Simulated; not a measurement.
# Li₂CuO₂ seen along its three axes

Li₂CuO₂, orthorhombic, space group Immm (No. 71); a = 2.829 Å, b = 3.615 Å and c = 9.014 Å. The picture shows the structure after relaxing cell and atoms with LDA.

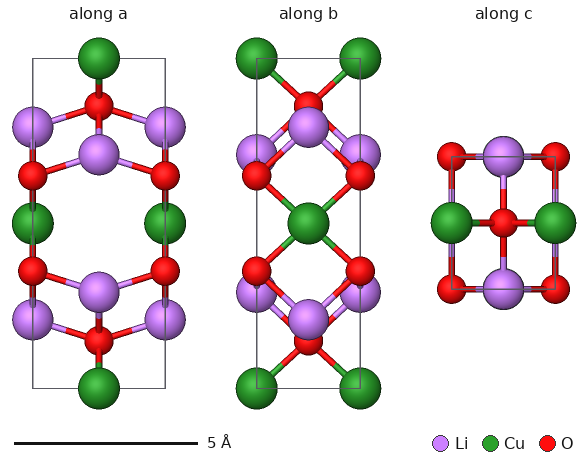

All three outlines are rectangles: b and c (3.62 by 9.01 Å) down a, a and c (2.83 by 9.01 Å) down b and a and b (2.83 by 3.62 Å) down c.

Atoms that lie behind one another merge in such a view: the 24 balls drawn show at 16 places down a, 17 places down b and 9 places down c.

The run (cell relaxation, LDA, spin-polarised, Li2CuO2, 10 atoms, k-mesh 8×8×8, cutoff 420 eV) took 2 min on 4 threads of Arm Neoverse V2, shared host.
